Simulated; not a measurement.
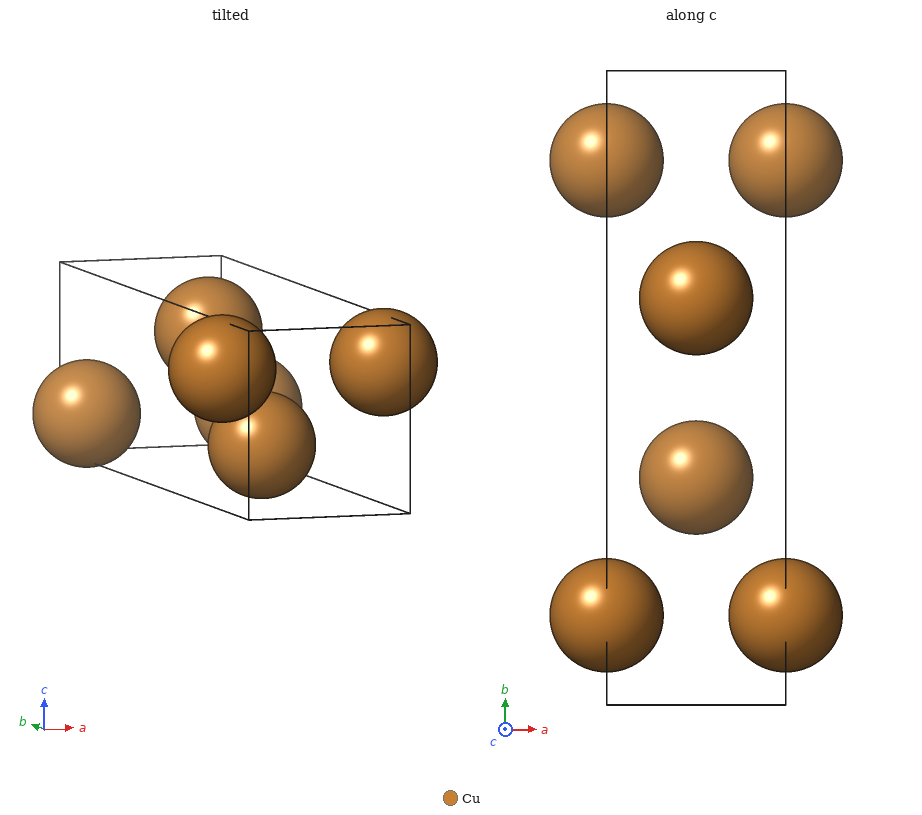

A spheres-only rendering, viewed slightly off an axis and along the c axis. The wireframe shows the conventional unit cell.

Cu, space group Cmcm (No. 63), a = 2.33 Å, b = 8.26 Å, c = 2.61 Å, α = 90.00°, β = 90.00°, γ = 90.00°.

Level of theory and settings: unnamed code, DFT PBE, scalar-relativistic, plane waves, PAW, a plane-wave cutoff of 420 eV, k-points about 0.16 Å⁻¹ apart, Gaussian smearing of 0.1 eV, no spin polarisation.

Predict the gap.

A metal: bands cross the Fermi level.

State the hydrostatic pressure.

The computed pressure is 3.8 GPa (compressed: it would expand). The stress isn't hydrostatic: its largest component is 20.2 GPa.

The initial geometry was a structure listed in the Materials Project. The cell was then strained or its atoms displaced on purpose. It went into a calculation with the program.

At this level of theory the cell isn't at rest (forces up to 0.8 eV/Å), so its distances can differ from those at equilibrium, the more so the softer the solid.

Timing: the PBE single point behind this (2 atoms in its input) took 34 s of wall time on one thread (processor not recorded). The command was `dft run input.yaml --threads 1 --pin off --max-ram 1331MiB --backend cpu --events-out ev --progress --plain --runs-dir out`. The program was a development build.
